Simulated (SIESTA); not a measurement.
## Energy of Sc along an even scaling of the cell

System: Sc (P6₃/mmc, 2 atoms in the cell).
Method: Kohn-Sham DFT of a periodic cell, PBEsol, PseudoDojo 0.4 standard, converted to PSML, no spin polarisation (SIESTA 5.4.2).

The 7 runs differ only in the geometry, by an even scaling of the cell at fixed fractional positions. The structure derives from an entry of the Crystallography Open Database.

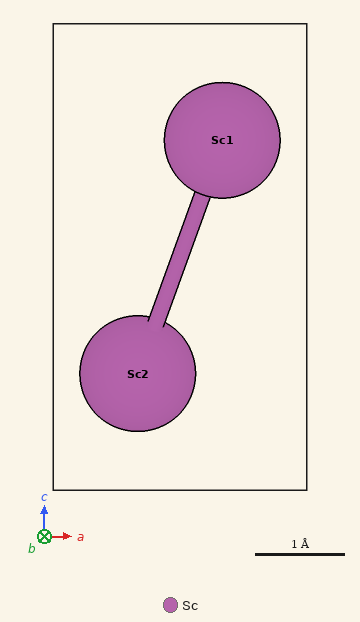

Figure 1. The structure of run 4 (ball-and-stick view of the cell of the calculation, along the b axis; atoms are numbered from 1 in the order of the input). An atom can appear more than once, as a periodic image.

**Input of run 4**
```
SystemName                      Sc
SystemLabel                     Sc
NumberOfSpecies                 1
NumberOfAtoms                   2
%block ChemicalSpeciesLabel
  1  21 Sc
%endblock ChemicalSpeciesLabel

LatticeConstant                 1.0 Ang
%block LatticeVectors
     3.3090000000     0.0000000000     0.0000000000
    -1.6545000000     2.8656780611     0.0000000000
     0.0000000000     0.0000000000     5.2733000000
%endblock LatticeVectors
AtomicCoordinatesFormat         Fractional
%block AtomicCoordinatesAndAtomicSpecies
     0.6666666667     0.3333333333     0.7500000000  1  Sc
     0.3333333333     0.6666666667     0.2500000000  1  Sc
%endblock AtomicCoordinatesAndAtomicSpecies

%block kgrid.MonkhorstPack
    9   0   0  0.0
    0   9   0  0.0
    0   0   5  0.0
%endblock kgrid.MonkhorstPack
XC.Functional                   GGA
XC.Authors                      PBEsol
PAO.BasisSize                   DZP
PAO.EnergyShift                 0.003 Ry
Mesh.Cutoff                     800 Ry
OccupationFunction              FD
ElectronicTemperature           0.05 eV
MaxSCFIterations                120
SCF.MustConverge                false
SCF.Mixer.Method                Pulay
SCF.Mixer.Weight                0.25
SCF.Mixer.History               8
SCF.DM.Tolerance                5.0e-05
SCF.H.Tolerance                 1.0e-03 eV
WriteForces                     true
Charge.Mulliken                 end
Charge.Hirshfeld                end
Charge.Voronoi                  end
SaveRho                         true
SaveElectrostaticPotential      true
%block PAO.Basis
  Sc 5
  n=3 0 2
    3.333 0.000
  n=4 0 2
    9.113 0.000
  n=3 1 2
    3.797 0.000
  n=4 1 1
    9.113
  n=3 2 2
    6.982 0.000
%endblock PAO.Basis
```

Command:
```bash
siesta Sc.fdf > Sc.out 2>&1
```

Run 2 has the same physical settings and fractional positions; its lattice vectors (Å) are:
```
   3.264278    0.000000    0.000000
  -1.632139    2.826948    0.000000
   0.000000    0.000000    5.202030
```

**Results, with one run withheld**

```csv
run,volume per atom (Å³),"free energy per atom, from the lowest run given (meV)",pressure (GPa)
1,23.502,0.00,0.35
2,24.002,?,?
3,24.502,5.27,−1.98
4,25.002,12.95,−2.91
5,25.502,23.47,−3.83
6,26.002,36.76,−4.66
7,26.502,52.44,−5.37
```

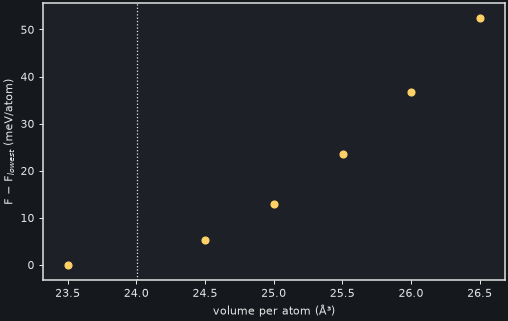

Figure 2. Free energy per atom of the runs given; the dotted line marks run 2.

What should run 2 give?

A cubic polynomial in V^(−2/3) (the Birch–Murnaghan form), fitted to the 6 runs given, misses them by at most 0.03 meV per atom. With x = V^(−2/3) − 0.11654 Å⁻², it reads F = 15.468 − 6423 x + 6.684e+05 x² − 1.5083e+06 x³ (meV per atom). At run 2 it gives 0.87 meV per atom, and the run itself gives 0.80. The slope of the fit gives a pressure −dF/dV of −0.86 GPa there, and the run prints −0.86 GPa. The fit has its minimum at 23.634 Å³ per atom, where V d²F/dV² gives 57.4 GPa. Cell shape and fractional positions are held, so this is the stiffness under even scaling; the relaxed bulk modulus wasn't computed.

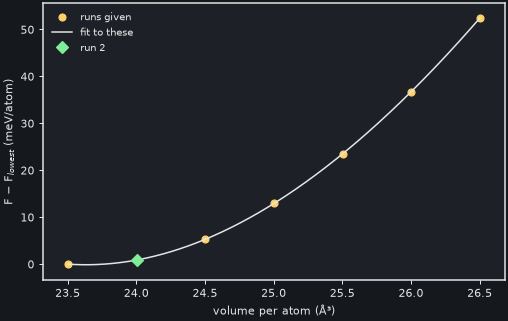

Figure 3. The fit and the withheld run.

**Some lines of the output (run 2)**
```
[...]
outcell: Cell volume (Ang**3)        :     48.0040
stepf: Fermi-Dirac step function
siesta: Etot    =     -2629.347107
siesta: FreeEng =     -2629.378707
        iscf     Eharris(eV)        E_KS(eV)     FreeEng(eV)     dDmax    Ef(eV) dHmax(eV)
siesta: E_KS(eV) =            -2629.6689
siesta: E_KS - E_eggbox =     -2629.6689
siesta: Etot    =     -2629.668929
siesta: FreeEng =     -2629.703684
siesta:         Fermi =      -6.297562
siesta: Cell volume =         48.004050 Ang**3
    Orbital volume contribution        =           3.593444 eV
```

Notes: Points of doubt noted for this run: mulliken charges of long orbitals. With a small basis of atomic orbitals these values can differ much from converged plane-wave results.

Timing: 7 timed runs behind this (PBEsol single point; inputs of 2 atoms) took 50 to 57 s of wall time each (median 54 s), on one thread of Arm Neoverse V1. The hosts were shared, so the times are rough.
